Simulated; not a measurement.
**Co: density, localisation and related maps**

Input

```
crystal:
  lattice:
    - [2.5783, 0.0, 0.0]
    - [-1.28915, 2.2328732986, 0.0]
    - [0.0, 0.0, 3.9673513066]
  atoms:
    - { symbol: Co, position: [0.3333333333, 0.6666666667, 0.25], spin: 1.79 }
    - { symbol: Co, position: [0.6666666667, 0.3333333333, 0.75], spin: 1.79 }
basis:
  ecutwfc: 520.0
kpoints:
  mp_grid: { grid: [21, 21, 12] }
hamiltonian:
  xc: pbesol
  pseudopotentials: { kind: paw, paw: { folder: soft_1 } }
scf:
  occupations: { method: gaussian, width: 0.15 }
output:
  forces: true
  stress: true
  eigenvalues: true
  populations: true
  write_density: true
  write_potential: true
  elf: true
  volumetric_format: npy
magnetization:
  spin_polarized: true
```

Command:

```sh
dft run input.yaml --threads 2 --pin off --max-ram 4096MiB --backend cpu --events-out ev --progress --plain --runs-dir out
```

Below, planes, directions and counts refer to the conventional cell (a = 2.58 Å, b = 2.58 Å, c = 3.97 Å, α = 90.00°, β = 90.00°, γ = 120.00°).

Space group P6₃/mmc; a point of a scan over the structure, not its minimum; computed pressure about −18 GPa in this cell; the SCF solution may not be the lowest one; PAW files of the earlier set (soft_1); spin-polarised.

The calculation used an electronic-structure code, DFT PBEsol, scalar-relativistic, plane waves, PAW.

The density is the valence pseudo-density of a PAW calculation; it isn't the true density close to the nuclei.

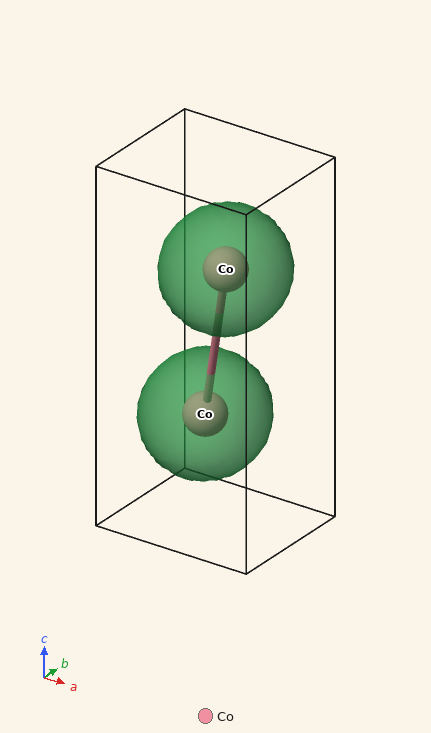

Figure 1. Isosurfaces of the spin density (up minus down) at +0.2 (green) and −0.2 e/Å³ (red), seen slightly off an axis. Sticks mark near contacts.

Where is the spin, and how is it ordered?

The spin density sits on Co: +1.7 μB (×2) in one cell of 2 atoms: parallel moments (a ferromagnetic arrangement) in this solution. The cell of the calculation (2 atoms) carries 3.3 μB of net spin moment. Only one sign reaches the isovalue.

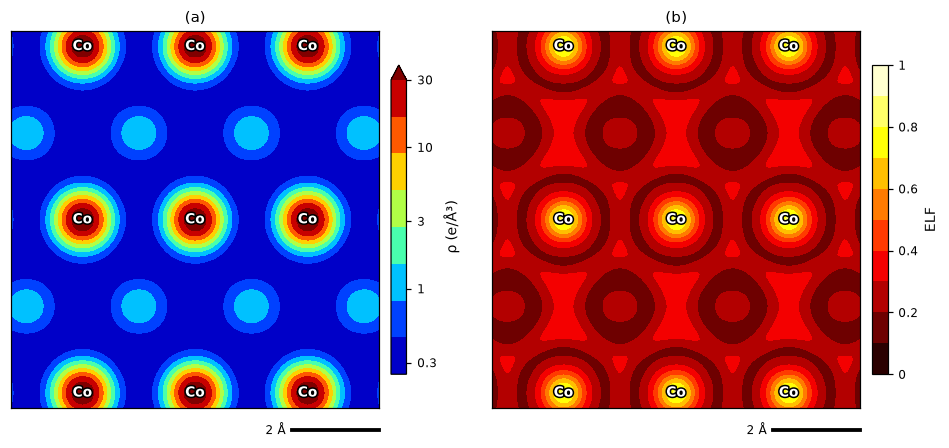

Figure 2. (a) valence charge density (pseudo); (b) ELF on the (010) plane of the conventional cell.

Interpret the plot.

- Atoms in the plane: Co.
- Atoms just off the plane (Co, 0.7 Å away) can leave unmarked features too.
- Co–Co (2.58 Å): ρ is about 0.31 e/Å³ halfway; the ELF is about 0.25 at the midpoint; no shared electron pair shows on this line.
- Between the atoms the lowest density in this plane is 0.25 e/Å³.
- The features right at Co lie inside the PAW spheres, where the map follows smoothed inner orbitals and isn't to be read closely.

Run time: a run of the PBEsol single point behind this (2 atoms in its input) took 11 s (wall time) on 2 threads of Intel Xeon 6975P-C (Granite Rapids), with a peak memory of 0.63 GiB. The host was shared, and the program was a development build.
